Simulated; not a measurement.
# TiAl3: scans of the energy surface

The task, for TiAl3: freeze in mode 5 at growing amplitude and map the energy of atom 1 (Ti) over a plane.

Computed with an electronic-structure code (DFT PBEsol, scalar-relativistic, plane waves, PAW, unless a step's input says otherwise).

3 further runs of the same task are left out: 3 set aside as unsound or not needed.

### Step 1. The starting structure

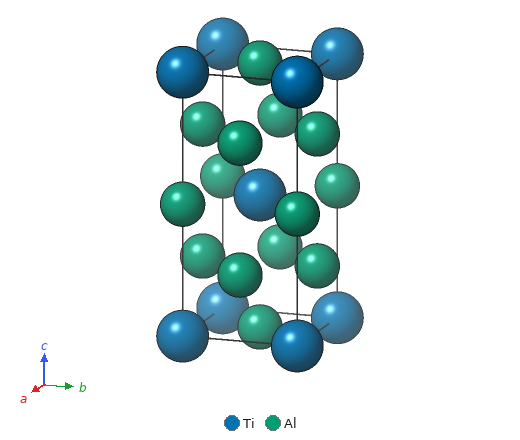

Start, viewed slightly off an axis; titanium blue, aluminium teal. Atoms on the faces are drawn again on the opposite ones. The cell drawn here is the conventional one.

As a file:

```
Ti Al
1.0
    -1.90777    1.90777    4.27700
     1.90777   -1.90777    4.27700
     1.90777    1.90777   -4.27700
Ti Al
1 3
Direct
  0.00000 0.00000 0.00000
  0.50000 0.50000 0.00000
  0.75000 0.25000 0.50000
  0.25000 0.75000 0.50000
```

It goes back to an entry of the Materials Project, which need not be the stable form.

It is the result of an earlier relaxation at this level (volume 15.57 Å³/atom; gap on the mesh: none (metal)).

### Step 2. The reference cell

The reference gives a free energy of -4049.1679 eV, pressure 0.01 GPa, largest force 0.000 eV/Å and gap on the mesh none (metal). It was computed beforehand with the settings of the runs below.

### Step 3. Next: a frozen normal mode

Mode 5 of the phonon run on this cell, counted from the lowest, is frozen in: each atom moves by x times its row below, so x is the largest displacement.

```
atom      ux      uy     uz
 Ti1  -0.512  -0.512  0.000
 Al2  -0.506  -0.506  0.000
 Al3   0.707   0.707  0.000
 Al4   0.707   0.707  0.000
```

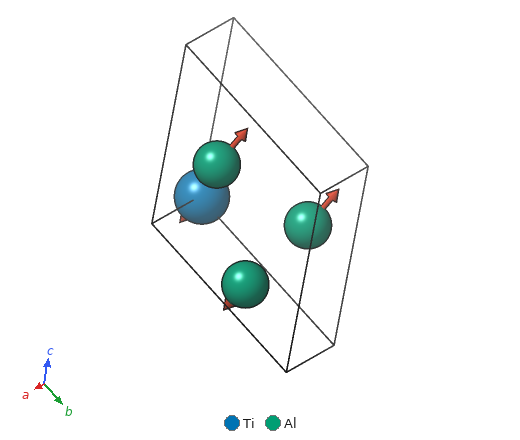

The mode's pattern as arrows, enlarged. Each atom of the cell is drawn once.

### Step 4. x = -0.120 Å

Contents of input.yaml:

```yaml
crystal:
  lattice:
    - [-1.9077740735, 1.9077740735, 4.276996808]
    - [1.9077740735, -1.9077740735, 4.276996808]
    - [1.9077740735, 1.9077740735, -4.276996808]
  atoms:
    - { symbol: Ti, position: [0.0160951169, 0.0160951169, 0.0321902339] }
    - { symbol: Al, position: [0.5159236093, 0.5159236093, 0.0318472187] }
    - { symbol: Al, position: [0.7277613044, 0.2277613044, 0.4555226088] }
    - { symbol: Al, position: [0.2277613044, 0.7277613044, 0.4555226088] }
basis:
  ecutwfc: 420
kpoints:
  mp_grid: { grid: [18, 18, 18] }
hamiltonian:
  xc: pbesol
scf:
  occupations: { method: gaussian, width: 0.15 }
output:
  forces: true
  stress: true
  eigenvalues: true
  write_density: true
  write_potential: true
  elf: true
  volumetric_format: npy
```

Launch:

```sh
> dft run input.yaml --threads 2 --pin off --max-ram 5120MiB --backend cpu --events-out ev --progress --plain --runs-dir out
```

The program printed (excerpt; [...] marks lines left out):

```text
Warning: RAYON_NUM_THREADS=2 ignored (pool sized by the plan → 2); use --threads N
[...]
Pseudopotentials: kind: paw
Pseudopotential: Ti, paw, valence charge 12, recommended cutoff 420 eV (normal), Ti.paw
Pseudopotential: Al, paw, valence charge 3, recommended cutoff 420 eV (normal), Al.paw
Functional definition: PBEsol
[...]
Crystal: 4 atoms, lattice volume = 62.266 Å³
Basis set: ecut = 420 eV, 1203 PW (Γ), exchange–correlation on 72×72×72 points (8 copies of the dense FFT grid, shifted against one another)
Bands: 15, of which v1, the nominal top of the filled ones, is band 11 counted from 1 (10 counted from 0)
Symmetry: 4 space group operations
Space group: Fmm2 (ITA 42), of the structure as read, at distance tolerance 4.0e-5 Å
[...]
E sigma→0 (E₀):  -4049.033382 eV
Entropy (-TS):   -0.018775 eV (-4.694 meV/atom)
Fermi energy:    9.669432 eV
[...]
--- Forces (eV/Å), atoms counted from 1 ---
  atom   1  Ti    -0.54112083    -0.54112083     0.00000000
  atom   2  Al    -0.30165815    -0.30165815     0.00000000
  atom   3  Al     0.42139160     0.42139160     0.00000000
  atom   4  Al     0.42139160     0.42139160     0.00000000
[...]
--- Stress (GPa, compression-positive) ---
        0.451069       0.003527       0.000000
        0.003527       0.451069       0.000000
        0.000000       0.000000       1.709500
  P = ⅓ Tr σ = 0.8705 GPa (8.705 kbar)
--- Band table (eV; the first three rows and the last of 865) ---
  k-point 0: bands = ["-46.4892", "-22.9209", "-22.9154", "-22.8413", "-0.4649", "6.7876", "7.0209", "8.2615", "8.4458", "8.4740", "10.5226", "11.3896", "11.4779", "11.8098", "11.9984"]
[...]
```

Wall time 93 s (2 threads of Intel Xeon at 2.50GHz (Skylake/Cascade Lake), shared host); peak memory 1.1 GiB.

The maps below are laid out on this run's own conventional cell (a, b, c = 5.396, 8.554, 5.396 Å).

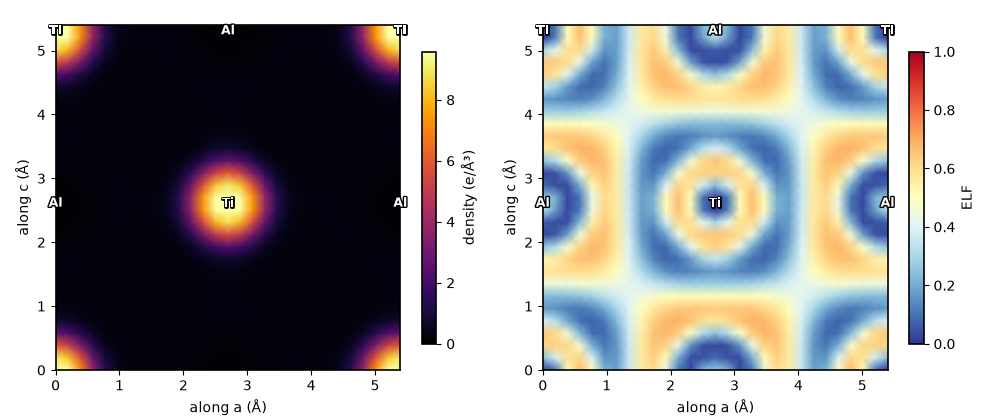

Density (left) and ELF (right) in a lattice plane of the grid's cell (edges 5.40 and 5.40 Å, at 0.000 of the third edge), which holds Ti and Al. Only atoms in the plane are labelled. Both are smooth fields of the valence electrons: close to the nuclei they are not physical.

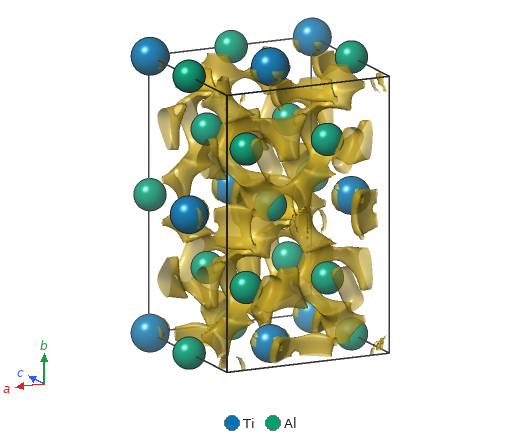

Surface of ELF = 0.65, drawn in one cell.

The highest ELF values outside the cores: 0.73 beside Al, off the lines to its neighbours, 1.2 Å from Al; 0.71 on the Al–Al line, 1.2 Å from Al.

### Step 5. Changed: chi_scale 0.3, dr2_threshold 1.0e-09

Edit input.yaml of step 4 so:

```diff
@@ -18,9 +18,7 @@
   occupations: { method: gaussian, width: 0.15 }
+  initial_density: { chi_scale: 0.3 }
+  convergence: { dr2_threshold: 1.0e-09 }
 output:
   forces: true
+  eigenvalues: true
   stress: true
-  eigenvalues: true
-  write_density: true
-  write_potential: true
-  elf: true
-  volumetric_format: npy
```

Launch:

```sh
> dft run input.yaml --threads 2 --pin off --max-ram 5120MiB --backend cpu --events-out ev --progress --plain --runs-dir out
```

The program printed (excerpt; [...] marks lines left out):

```text
Warning: output.stress: scf.convergence.dr2_threshold = 1e-9 eV is looser than the 4e-10 eV advised for a printed stress (1e-10 eV for each atom of the cell: 4). What an SCF threshold leaves in a stress goes as its square root, and in the free energy as the threshold itself, and one [...]
Warning: RAYON_NUM_THREADS=2 ignored (pool sized by the plan → 2); use --threads N
[...]
Pseudopotentials: kind: paw
Pseudopotential: Ti, paw, valence charge 12, recommended cutoff 420 eV (normal), Ti.paw
Pseudopotential: Al, paw, valence charge 3, recommended cutoff 420 eV (normal), Al.paw
[...]
  atom   1  Ti    -0.54111969    -0.54111969     0.00000000
  atom   2  Al    -0.30165947    -0.30165947     0.00000000
  atom   3  Al     0.42139065     0.42139065     0.00000000
  atom   4  Al     0.42139065     0.42139065     0.00000000
[...]
--- Stress (GPa, compression-positive) ---
        0.451058       0.003519       0.000000
        0.003519       0.451058       0.000000
        0.000000       0.000000       1.709501
  P = ⅓ Tr σ = 0.8705 GPa (8.705 kbar)
--- Band table (eV; the first three rows and the last of 865) ---
  k-point 0: bands = ["-46.4892", "-22.9209", "-22.9154", "-22.8413", "-0.4649", "6.7876", "7.0209", "8.2615", "8.4458", "8.4740", "10.5225", "11.3896", "11.4779", "11.8098", "11.9984"]
[...]
```

It took 1.7 min on 2 threads of Intel Xeon at 2.50GHz (Skylake/Cascade Lake), shared host; peak memory 1.1 GiB.

| run | ending | energy change | pressure (GPa) | gap (eV) | force (eV/Å) | cycles | time |
| --- | --- | --- | --- | --- | --- | --- | --- |
| step 4 | converged | 0 | 0.9 | 0.00 | 0.77 | 6 | 93 s |
| variant | converged | 0.0 meV/atom | 0.9 | 0.00 | 0.77 | 8 | 1.7 min |

With the changed start and convergence setting the energy agrees within 0.5 meV/atom.

### Step 6. x = 0.090 Å

Contents of input.yaml:

```yaml
crystal:
  lattice:
    - [-1.9077740735, 1.9077740735, 4.276996808]
    - [1.9077740735, -1.9077740735, 4.276996808]
    - [1.9077740735, 1.9077740735, -4.276996808]
  atoms:
    - { symbol: Ti, position: [-0.0120713377, -0.0120713377, -0.0241426754] }
    - { symbol: Al, position: [0.488057293, 0.488057293, -0.023885414] }
    - { symbol: Al, position: [0.7666790217, 0.2666790217, 0.5333580434] }
    - { symbol: Al, position: [0.2666790217, 0.7666790217, 0.5333580434] }
basis:
  ecutwfc: 420
kpoints:
  mp_grid: { grid: [18, 18, 18] }
hamiltonian:
  xc: pbesol
scf:
  occupations: { method: gaussian, width: 0.15 }
output:
  forces: true
  stress: true
  eigenvalues: true
```

Launch:

```sh
> dft run input.yaml --threads 2 --pin off --max-ram 5120MiB --backend cpu --events-out ev --progress --plain --runs-dir out
```

The program printed (excerpt; [...] marks lines left out):

```text
[...]
SCF converged after 6 iterations
Free energy (F): -4049.097014 eV
[...]
E sigma→0 (E₀):  -4049.087550 eV
Entropy (-TS):   -0.018927 eV (-4.732 meV/atom)
Fermi energy:    9.672565 eV
[...]
--- Forces (eV/Å), atoms counted from 1 ---
  atom   1  Ti     0.41185602     0.41185602     0.00000000
  atom   2  Al     0.22966612     0.22966612     0.00000000
  atom   3  Al    -0.32076257    -0.32076257     0.00000000
  atom   4  Al    -0.32076257    -0.32076257     0.00000000
[...]
--- Stress (GPa, compression-positive) ---
        0.274957       0.003284       0.000000
        0.003284       0.274957       0.000000
        0.000000       0.000000       0.943661
  P = ⅓ Tr σ = 0.4979 GPa (4.979 kbar)
--- Band table (eV; the first three rows and the last of 865) ---
  k-point 0: bands = ["-46.4913", "-22.9209", "-22.9179", "-22.8427", "-0.4635", "6.7917", "7.0295", "8.2521", "8.4446", "8.4605", "10.5237", "11.4115", "11.4615", "11.8484", "12.0740"]
[...]
```

It took 95 s on 2 threads of Intel Xeon at 2.50GHz (Skylake/Cascade Lake), shared host; peak memory 1.1 GiB.

### Step 7. At x = -0.060 Å

Contents of input.yaml:

```yaml
crystal:
  lattice:
    - [-1.9077740735, 1.9077740735, 4.276996808]
    - [1.9077740735, -1.9077740735, 4.276996808]
    - [1.9077740735, 1.9077740735, -4.276996808]
  atoms:
    - { symbol: Ti, position: [0.0080475585, 0.0080475585, 0.0160951169] }
    - { symbol: Al, position: [0.5079618047, 0.5079618047, 0.0159236093] }
    - { symbol: Al, position: [0.7388806522, 0.2388806522, 0.4777613044] }
    - { symbol: Al, position: [0.2388806522, 0.7388806522, 0.4777613044] }
basis:
  ecutwfc: 420
kpoints:
  mp_grid: { grid: [18, 18, 18] }
hamiltonian:
  xc: pbesol
scf:
  occupations: { method: gaussian, width: 0.15 }
output:
  forces: true
  stress: true
  eigenvalues: true
```

Launch:

```sh
> dft run input.yaml --threads 2 --pin off --max-ram 5120MiB --backend cpu --events-out ev --progress --plain --runs-dir out
```

The program printed (excerpt; [...] marks lines left out):

```text
Warning: RAYON_NUM_THREADS=2 ignored (pool sized by the plan → 2); use --threads N
[...]
Pseudopotentials: kind: paw
Pseudopotential: Ti, paw, valence charge 12, recommended cutoff 420 eV (normal), Ti.paw
Pseudopotential: Al, paw, valence charge 3, recommended cutoff 420 eV (normal), Al.paw
Functional definition: PBEsol
[...]
Crystal: 4 atoms, lattice volume = 62.266 Å³
[...]
  atom   4  Al     0.21610998     0.21610998     0.00000000
[...]
--- Stress (GPa, compression-positive) ---
        0.146739       0.001876       0.000000
        0.001876       0.146739       0.000000
        0.000000       0.000000       0.388774
  P = ⅓ Tr σ = 0.2274 GPa (2.274 kbar)
--- Band table (eV; the first three rows and the last of 865) ---
  k-point 0: bands = ["-46.4929", "-22.9210", "-22.9196", "-22.8437", "-0.4625", "6.7947", "7.0358", "8.2454", "8.4437", "8.4508", "10.5246", "11.4274", "11.4497", "11.8770", "12.1332"]
[...]
```

Wall time 96 s (2 threads of Intel Xeon at 2.50GHz (Skylake/Cascade Lake), shared host); peak memory 1.1 GiB.

### Step 8. Point x = 0.030 Å

Contents of input.yaml:

```yaml
crystal:
  lattice:
    - [-1.9077740735, 1.9077740735, 4.276996808]
    - [1.9077740735, -1.9077740735, 4.276996808]
    - [1.9077740735, 1.9077740735, -4.276996808]
  atoms:
    - { symbol: Ti, position: [-0.0040237792, -0.0040237792, -0.0080475585] }
    - { symbol: Al, position: [0.4960190977, 0.4960190977, -0.0079618047] }
    - { symbol: Al, position: [0.7555596739, 0.2555596739, 0.5111193478] }
    - { symbol: Al, position: [0.2555596739, 0.7555596739, 0.5111193478] }
basis:
  ecutwfc: 420
kpoints:
  mp_grid: { grid: [18, 18, 18] }
hamiltonian:
  xc: pbesol
scf:
  occupations: { method: gaussian, width: 0.15 }
output:
  forces: true
  stress: true
  eigenvalues: true
```

Launch:

```sh
> dft run input.yaml --threads 2 --pin off --max-ram 5120MiB --backend cpu --events-out ev --progress --plain --runs-dir out
```

The program printed (excerpt; [...] marks lines left out):

```text
[...]
SCF converged after 6 iterations
Free energy (F): -4049.159999 eV
[...]
E sigma→0 (E₀):  -4049.150448 eV
Entropy (-TS):   -0.019102 eV (-4.775 meV/atom)
Fermi energy:    9.676390 eV
[...]
--- Forces (eV/Å), atoms counted from 1 ---
  atom   1  Ti     0.13961672     0.13961672     0.00000000
  atom   2  Al     0.07786217     0.07786217     0.00000000
  atom   3  Al    -0.10873983    -0.10873983     0.00000000
  atom   4  Al    -0.10873983    -0.10873983     0.00000000
[...]
--- Stress (GPa, compression-positive) ---
        0.068834       0.000532       0.000000
        0.000532       0.068834       0.000000
        0.000000       0.000000       0.052656
  P = ⅓ Tr σ = 0.0634 GPa (0.634 kbar)
--- Band table (eV; the first three rows and the last of 865) ---
  k-point 0: bands = ["-46.4938", "-22.9210", "-22.9206", "-22.8443", "-0.4619", "6.7965", "7.0397", "8.2414", "8.4432", "8.4450", "10.5252", "11.4370", "11.4426", "11.8945", "12.1713"]
[...]
```

It took 97 s on 2 threads of Intel Xeon at 2.50GHz (Skylake/Cascade Lake), shared host; peak memory 1.1 GiB.

### Step 9. Changed: xc lda, chi_scale 0.0, ecutwfc left out

Edit input.yaml of step 8 so:

```diff
@@ -10,4 +10,2 @@
     - { symbol: Al, position: [0.2555596739, 0.7555596739, 0.5111193478] }
-basis:
-  ecutwfc: 420
 kpoints:
@@ -15,8 +13,9 @@
 hamiltonian:
-  xc: pbesol
+  xc: lda
 scf:
   occupations: { method: gaussian, width: 0.15 }
+  initial_density: { chi_scale: 0.0 }
 output:
   forces: true
+  eigenvalues: true
   stress: true
-  eigenvalues: true
```

Launch:

```sh
> dft run input.yaml --threads 2 --pin off --max-ram 5120MiB --backend cpu --events-out ev --progress --plain --runs-dir out
```

The program printed (excerpt; [...] marks lines left out):

```text
Warning: RAYON_NUM_THREADS=2 ignored (pool sized by the plan → 2); use --threads N
[...]
Pseudopotentials: kind: paw
Pseudopotential: Ti, paw, valence charge 12, recommended cutoff 420 eV (normal), Ti.paw
Pseudopotential: Al, paw, valence charge 3, recommended cutoff 420 eV (normal), Al.paw
Functional definition: SPW92
[...]
Crystal: 4 atoms, lattice volume = 62.266 Å³
Basis set: ecut = 420 eV, 1203 PW (Γ)
[...]
  atom   4  Al    -0.10118402    -0.10118402     0.00000000
[...]
--- Stress (GPa, compression-positive) ---
       -3.110567       0.003403       0.000000
        0.003403      -3.110567       0.000000
        0.000000       0.000000      -2.689233
  P = ⅓ Tr σ = -2.9701 GPa (-29.701 kbar)
--- Band table (eV; the first three rows and the last of 865) ---
  k-point 0: bands = ["-46.3213", "-22.9510", "-22.9506", "-22.8744", "-0.5907", "6.6245", "6.9216", "8.0898", "8.2852", "8.2871", "10.3452", "11.2972", "11.3029", "11.8054", "11.9145"]
[...]
```

It took 1.9 min on 2 threads of Intel Xeon at 2.50GHz (Skylake/Cascade Lake), shared host; peak memory 1.1 GiB.

| run | ending | energy change | pressure (GPa) | gap (eV) | force (eV/Å) | cycles | time |
| --- | --- | --- | --- | --- | --- | --- | --- |
| step 8 | converged | - | 0.1 | 0.00 | 0.20 | 6 | 97 s |
| variant | converged | not comparable | -3.0 | 0.00 | 0.18 | 7 | 1.9 min |

After a change of functional the difference of the totals has no physical meaning; the pressure goes from 0.1 to -3.0 GPa. At this fixed cell a lower pressure means that this functional prefers a smaller volume than the reference.

(Continued in part 2 of 3.)
